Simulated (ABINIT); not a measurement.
## Quasiparticle gap of Diamond (Fd-3m, 2 atoms a cell) in ABINIT

Aim: the G0W0 gap of Diamond (Fd-3m, 2 atoms a cell) on LDA, step by step.

Method: LDA and many-body steps on it, plane waves, in ABINIT 10.8.3.

**The experiments to reproduce.**

- Gap 5.5 eV: band gap, experimental literature value; bulk crystal (quoted in “Fermi level pinning by defects can explain the large reported carbon 1s binding energy variations in diamond”, 2019, arxiv:1902.02958).

- Gap 5.47 eV: experimental band gap used as input; bulk crystal (quoted in “Enhanced Electron Emission Performance and Air‐Surface Stability in ScO‐Terminated Diamond for Thermionic Energy Converters”, 2024, pmc:11600692).

This is a report of a sequence of runs, with most program output left out.

## Step 1: Starting point

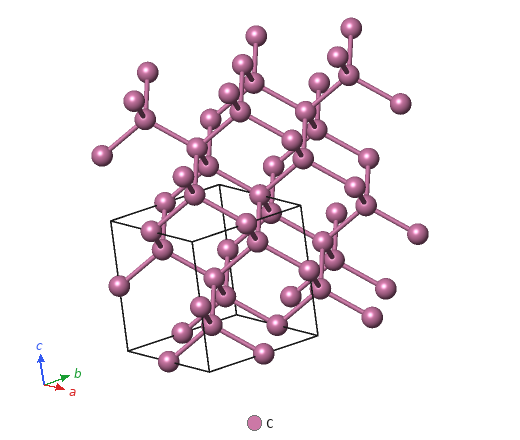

The cell as given, from a free direction (carbon pink). 1×2×2 cells are drawn. This picture shows the conventional cell, with its axes. Some periodic images of atoms are drawn too.

The cell and positions come from the Crystallography Open Database and are kept as given unless a step says otherwise.

## Step 2: Ground state

This step: ABINIT 10.8.3; DFT, LDA, plane waves, norm-conserving pseudopotentials.

The ground-state density comes first.

The input, run.abi:

```
acell 3*1.0 Angstrom
rprim 
  -0.000000000000 1.783370000000 1.783370000000
  1.783370000000 -0.000000000000 1.783370000000
  1.783370000000 1.783370000000 0.000000000000
ntypat 1
znucl 6
natom 2
typat 1 1
xred 
  -0.000000000000 0.000000000000 0.000000000000
  0.250000000000 0.250000000000 0.250000000000
pp_dirpath "pseudos"
pseudos "C.upf"
ecut 37
ngkpt 10 10 10
nshiftk 1
shiftk 0 0 0
kptopt 1
chksymbreak 0
nband 9
occopt 1
tolvrs 1e-10
nstep 60
prtwf 0
optforces 0
optstress 0
indata_prefix "in"
outdata_prefix "out"
tmpdata_prefix "tmp"
```

Started as:

```sh
> OMP_NUM_THREADS=1 mpirun -n 4 abinit run.abi > log
```

It took 3 s on 4 MPI ranks of Arm Neoverse V2, shared host; peak memory 0.22 GiB.

This step gave:

```yaml
total_energy: -328.2734 eV
gap: 4.179 eV
k_of_the_valence_top: 0, 0, 0
k_of_the_conduction_bottom: 0.4, 0.4, 0
least_direct_gap: 5.561 eV
```

The gap is indirect, with the least direct gap 1.38 eV higher.

## Step 3: Bands along the symmetry lines

The cheap functional maps the bands first; the places of the edges decide which points the dearer methods must see.

The input, run.abi:

```
acell 3*1.0 Angstrom
rprim 
  -0.000000000000 1.783370000000 1.783370000000
  1.783370000000 -0.000000000000 1.783370000000
  1.783370000000 1.783370000000 0.000000000000
ntypat 1
znucl 6
natom 2
typat 1 1
xred 
  -0.000000000000 0.000000000000 0.000000000000
  0.250000000000 0.250000000000 0.250000000000
pp_dirpath "pseudos"
pseudos "C.upf"
ecut 37
iscf -2
irdden 1
kptopt 0
nkpt 50
kpt 
  0.00000000 0.00000000 0.00000000
  0.06250000 0.00000000 0.06250000
  0.12500000 0.00000000 0.12500000
  0.18750000 0.00000000 0.18750000
  0.25000000 0.00000000 0.25000000
  0.31250000 0.00000000 0.31250000
  0.37500000 0.00000000 0.37500000
  0.43750000 0.00000000 0.43750000
  0.50000000 0.00000000 0.50000000
  0.51562500 0.03125000 0.51562500
  0.53125000 0.06250000 0.53125000
  0.54687500 0.09375000 0.54687500
  0.56250000 0.12500000 0.56250000
  0.57812500 0.15625000 0.57812500
  0.59375000 0.18750000 0.59375000
  0.60937500 0.21875000 0.60937500
  0.62500000 0.25000000 0.62500000
  0.37500000 0.37500000 0.75000000
  0.32812500 0.32812500 0.65625000
  0.28125000 0.28125000 0.56250000
  0.23437500 0.23437500 0.46875000
  0.18750000 0.18750000 0.37500000
  0.14062500 0.14062500 0.28125000
  0.09375000 0.09375000 0.18750000
  0.04687500 0.04687500 0.09375000
  0.00000000 0.00000000 0.00000000
  0.06250000 0.06250000 0.06250000
  0.12500000 0.12500000 0.12500000
  0.18750000 0.18750000 0.18750000
  0.25000000 0.25000000 0.25000000
  0.31250000 0.31250000 0.31250000
  0.37500000 0.37500000 0.37500000
  0.43750000 0.43750000 0.43750000
  0.50000000 0.50000000 0.50000000
  0.50000000 0.46875000 0.53125000
  0.50000000 0.43750000 0.56250000
  0.50000000 0.40625000 0.59375000
  0.50000000 0.37500000 0.62500000
  0.50000000 0.34375000 0.65625000
  0.50000000 0.31250000 0.68750000
  0.50000000 0.28125000 0.71875000
  0.50000000 0.25000000 0.75000000
  0.50000000 0.21875000 0.71875000
  0.50000000 0.18750000 0.68750000
  0.50000000 0.15625000 0.65625000
  0.50000000 0.12500000 0.62500000
  0.50000000 0.09375000 0.59375000
  0.50000000 0.06250000 0.56250000
  0.50000000 0.03125000 0.53125000
  0.50000000 0.00000000 0.50000000
istwfk *1
nband 11
nbdbuf 2
tolwfr 1e-08
nstep 40
prtwf 0
prtvol 0
indata_prefix "in"
outdata_prefix "out"
tmpdata_prefix "tmp"
```

Wall time 2.4 s (4 MPI ranks); peak memory 0.07 GiB; 9.3 s of CPU time.

This step gave:

```
gap                        : 4.142 eV
k of the valence top       : 0, 0, 0
k of the conduction bottom : 0.375, 0, 0.375
least direct gap           : 5.561 eV
```

The gap is 4.142 eV, −0.036 eV from the run before at this level.

Electronic bands along the path, in eV, zero at the top of the highest filled band; v1 is the highest filled band, c1 the lowest empty one:

| point | v4 | v3 | v2 | v1 | c1 | c2 | c3 | c4 |
| --- | --- | --- | --- | --- | --- | --- | --- | --- |
| Γ | -21.35 | 0.00 | 0.00 | 0.00 | 5.56 | 5.56 | 5.56 | 13.52 |
| X | -12.64 | -12.64 | -6.32 | -6.32 | 4.76 | 4.76 | 16.62 | 16.62 |
| U | -12.79 | -11.61 | -9.38 | -5.38 | 5.67 | 10.70 | 14.24 | 15.52 |
| jump to K | -12.79 | -11.61 | -9.38 | -5.38 | 5.67 | 10.70 | 14.24 | 15.52 |
| Γ | -21.35 | 0.00 | 0.00 | 0.00 | 5.56 | 5.56 | 5.56 | 13.52 |
| L | -15.51 | -13.39 | -2.81 | -2.81 | 8.43 | 8.43 | 9.04 | 15.40 |
| W | -11.80 | -11.80 | -8.38 | -8.38 | 10.50 | 10.50 | 12.35 | 12.35 |
| X | -12.64 | -12.64 | -6.32 | -6.32 | 4.76 | 4.76 | 16.62 | 16.62 |

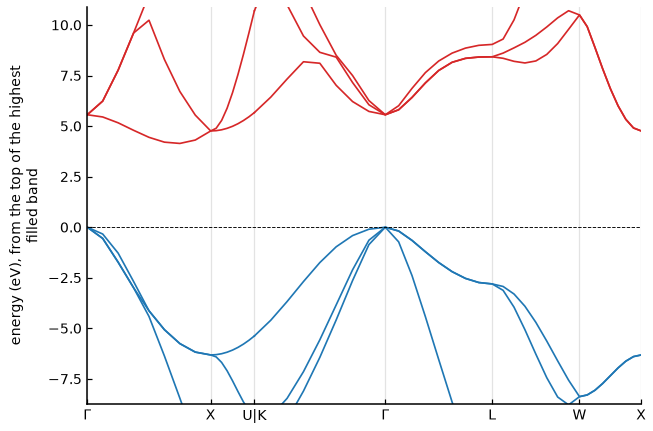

Electronic bands along the path; lines of filled and empty bands in two colours.

## Step 4: Empty states on the mesh, 6×6×6 mesh, 30 bands

The sums over transitions need many empty states on a uniform mesh; this step solves for them.

The input, run.abi:

```
acell 3*1.0 Angstrom
rprim 
  -0.000000000000 1.783370000000 1.783370000000
  1.783370000000 -0.000000000000 1.783370000000
  1.783370000000 1.783370000000 0.000000000000
ntypat 1
znucl 6
natom 2
typat 1 1
xred 
  -0.000000000000 0.000000000000 0.000000000000
  0.250000000000 0.250000000000 0.250000000000
pp_dirpath "pseudos"
pseudos "C.upf"
ecut 37
ngkpt 6 6 6
nshiftk 1
shiftk 0 0 0
kptopt 1
chksymbreak 0
irdden 1
istwfk *1
nband 30
prtvol 0
optdriver 6
gwr_task "HDIAGO"
paral_kgb 0
occopt 1
indata_prefix "in"
outdata_prefix "out"
tmpdata_prefix "tmp"
```

It took 3.8 s on 4 MPI ranks; peak memory 0.3 GiB.

This step gave:

| Property | Result |
| --- | --- |
| gap | 4.162 eV |
| k of the valence top | 0, 0, 0 |
| k of the conduction bottom | 0.3333, 0.3333, 0 |
| least direct gap | 5.561 eV |
| k points computed | 16 |
| lowest point of the top converged band, above the valence top | 53.2144 eV |

On this mesh the gap is 4.162 eV.

## Step 5: Screening, 6×6×6 mesh, 22 bands, screening to 108.8 eV

The RPA dielectric matrix is built and inverted for each q.

This step: RPA screening on LDA, plane waves, norm-conserving pseudopotentials.

Edit run.abi of step 4 so:

```diff
@@ -20,10 +20,11 @@
 chksymbreak 0
-irdden 1
 istwfk *1
-nband 30
-prtvol 0
-optdriver 6
-gwr_task "HDIAGO"
-paral_kgb 0
 occopt 1
+irdwfk 1
+optdriver 3
+nband 22
+ecuteps 4
+inclvkb 2
+awtr 1
+symchi 1
 indata_prefix "in"
```

It took 3 s on 4 MPI ranks; peak memory 0.09 GiB.

Numbers from this step:

| Quantity | Value |
| --- | --- |
| ε∞ with local fields, on this mesh, along the program's q direction | 5.971 |
| the same without local fields | 6.219 |
| plasma frequency | 31.18 eV |
| plane waves in the screening matrix | 27 |

Local fields lower ε∞ by 4 %. On a Γ-centred mesh this coarse the value itself is usually too large, while a short band sum pulls it down.

## Step 6: Self-energy, 6×6×6 mesh, 22 bands, screening to 108.8 eV

The self-energy is evaluated for the states that the input lists, and the levels follow from it, in one-shot runs by the linearised quasiparticle equation.

This step: G0W0 on LDA, plane waves, norm-conserving pseudopotentials.

Edit run.abi of step 5 so:

```diff
@@ -23,8 +23,17 @@
 irdwfk 1
-optdriver 3
+optdriver 4
 nband 22
+gwcalctyp 0
+ecutsigx 37
+symsigma 1
+nkptgw 2
+kptgw 
+  0.0000000000 0.0000000000 0.0000000000
+  0.3333333333 0.3333333333 0.0000000000
+bdgw 
+  2 7
+  3 6
 ecuteps 4
-inclvkb 2
-awtr 1
-symchi 1
+irdscr 1
+ppmodel 1
 indata_prefix "in"
```

Run time: 1.5 s. Hardware: 4 MPI ranks; peak memory 0.12 GiB.

This step gave:

```yaml
g0w0_gap_on_the_points_computed: 5.399 eV
starting_gap_on_the_mesh: 4.162 eV
k_of_the_valence_top: 0, 0, 0
k_of_the_conduction_bottom: 0.3333, 0.3333, 0
z_at_the_valence_top: 0.835
z_at_the_conduction_bottom: 0.845
least_direct_g0w0_gap_on_the_computed_points: 7.214 eV
```

The gap on the mesh goes from 4.16 eV to 5.40 eV, a correction of +1.24 eV.

Limits: finite bands, cutoff and mesh; coarse k mesh. v1 is the top filled band, c1 the lowest empty one. The levels before and after the correction (eV, zero at the valence-band top of each column):

```
           conduction bottom  valence top
Kohn-Sham               4.16         0.00
     G0W0               5.40         0.00
```

```csv
,level,energy (eV)
Kohn-Sham,Γ v3-v1,0.000
Kohn-Sham,Γ c1-c3,5.561
Kohn-Sham,(0.333 0.333 0) v2-v1,-5.327
Kohn-Sham,(0.333 0.333 0) c1,4.162
Kohn-Sham,(0.333 0.333 0) c2,7.721
G0W0,Γ v3-v1,0.000
G0W0,Γ c1-c3,7.214
G0W0,(0.333 0.333 0) v2-v1,-5.762
G0W0,(0.333 0.333 0) c1,5.399
G0W0,(0.333 0.333 0) c2,9.015
```

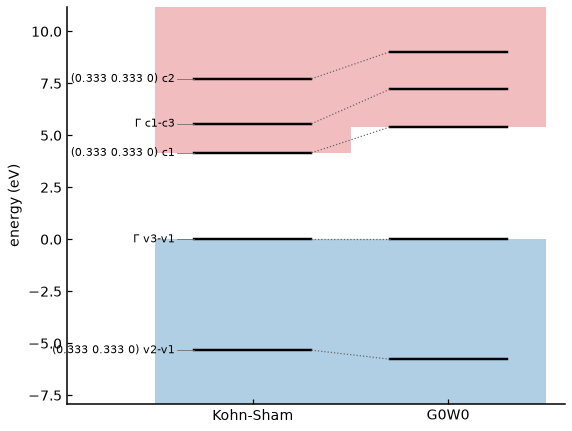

Levels before and after the correction. Shaded: valence and conduction bands.

## Step 7: Where the time went

Times are wall times on 4 MPI ranks of Arm Neoverse V2, shared host, good to a factor of about two.

```csv
step,time,share,memory (GiB)
ground state,3 s,22 %,0.22
bands along the symmetry lines,2.4 s,18 %,0.07
empty states on the mesh,3.8 s,28 %,0.3
screening,3 s,22 %,0.09
self-energy,1.5 s,11 %,0.12
```

## Step 8: Summary of results

```yaml
lda_gap: 4.14 eV, indirect
g0w0_gap_on_the_mesh: 5.40 eV
gw_settings: 6×6×6 mesh, 22 bands, screening to 108.8 eV, Godby-Needs plasmon pole
known_limits: not at the basis limit; coarse k mesh
```

What this shows: G0W0 moves the gap on the mesh from 4.16 eV to 5.40 eV (+1.24 eV), with Z of 0.83 and 0.84 at the edges. Local fields lower the RPA ε∞ on this mesh from 6.22 to 5.97; a Γ-centred mesh this coarse tends to raise both, most where the direct gap is narrow, while a short band sum lowers them. Only 2 of the mesh's irreducible points were corrected, so a valley elsewhere could overtake. Against experiment, by G0W0@LDA: the gap of 5.38 eV lies −0.12 eV from the measured 5.5 eV (kind not stated, quoted 2019); the gap of 5.38 eV lies −0.09 eV from the measured 5.47 eV (kind not stated, quoted 2024). The calculation has static nuclei and no excitons; a measured gap holds zero-point and thermal motion, which mostly lowers it. Bands and cutoff are finite, so the gap is not at the basis limit. The miss can reach some tenths of an eV and take either sign; the mesh is an error of its own. In the G0W0 run levels were corrected at 2 k points alone, so a gap called «on the mesh» is the least over those, and an edge elsewhere would be missed. The 6×6×6 mesh is coarse for this cell, which bears on the long-range parts of exchange and screening.

[Paths, hosts, dates, memory and timing lines, banners, echoed tables and standing remarks are left out of the program output.]

[Logs are printed without paths, hosts, clocks, repeated set-up lines and the standing remarks that a program may print on its own settings, such as how far it seeks lower states.]

[Runs of the session that timed out or met a known fault of the program may be left out.]

[Hosts, paths, dates, database ids (printed as entryN), source tags and the programs' standing remarks are cut or masked in the printed files.]

[G0W0 gaps are taken among the corrected bands and points alone; a level outside them can change the order at an edge.]

[Where the unnamed code stands beside ABINIT at settings called matched, ABINIT's density can come from a denser mesh and the files from another edition; pairs whose starting gaps differed by over 0.03 eV were left out, so agreement reads better than it is.]
